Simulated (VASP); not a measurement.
# Zone-centre vibrations of TiO₂

TiO₂ (space group P4₂/mnm, No. 136), a = 4.554 Å and c = 2.922 Å. The modes were computed with LDA in VASP, at the computed lattice constants. Each line is drawn with a width of 10 cm⁻¹, chosen for the plot; the lines are those of transverse modes, and the longitudinal ones of polar modes lie higher.

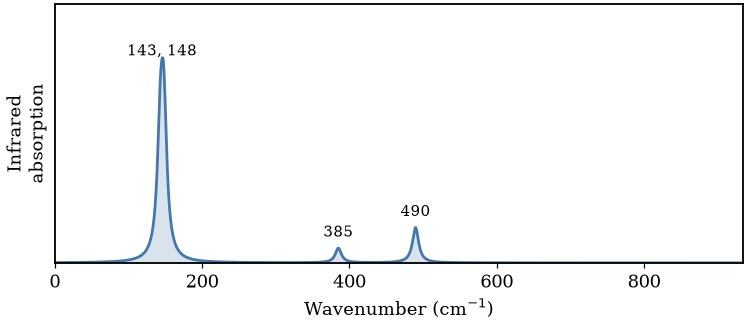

Of the 18 modes at the zone centre three are acoustic. The other 15 lie at 11 frequencies. In the infrared spectrum the mode at 147.9 cm⁻¹ is the strongest.

| frequency (cm⁻¹) | modes | infrared (strongest = 100) |
| --- | --- | --- |
| 108.3 | 1 | 0 |
| 136.7 | 1 | 0 |
| 143.3 | 1 | 83 |
| 147.9 | 2 | 100 |
| 384.9 | 2 | 11 |
| 394.7 | 1 | 0 |
| 418.1 | 1 | 0 |
| 463.9 | 2 | 0 |
| 489.7 | 2 | 26 |
| 612.0 | 1 | 0 |
| 816.8 | 1 | 0 |

The lowest polar modes of TiO₂ at the zone centre depend strongly on volume, functional and k-points, so their values here are no measure of the real ones.

Measured cost: 18 min on 8 MPI ranks of Intel Xeon Platinum 8488C (Sapphire Rapids), shared host (VASP, DFPT phonons and dielectric response, LDA, TiO2, 6 atoms, k-mesh 8×8×12, cutoff 560 eV).
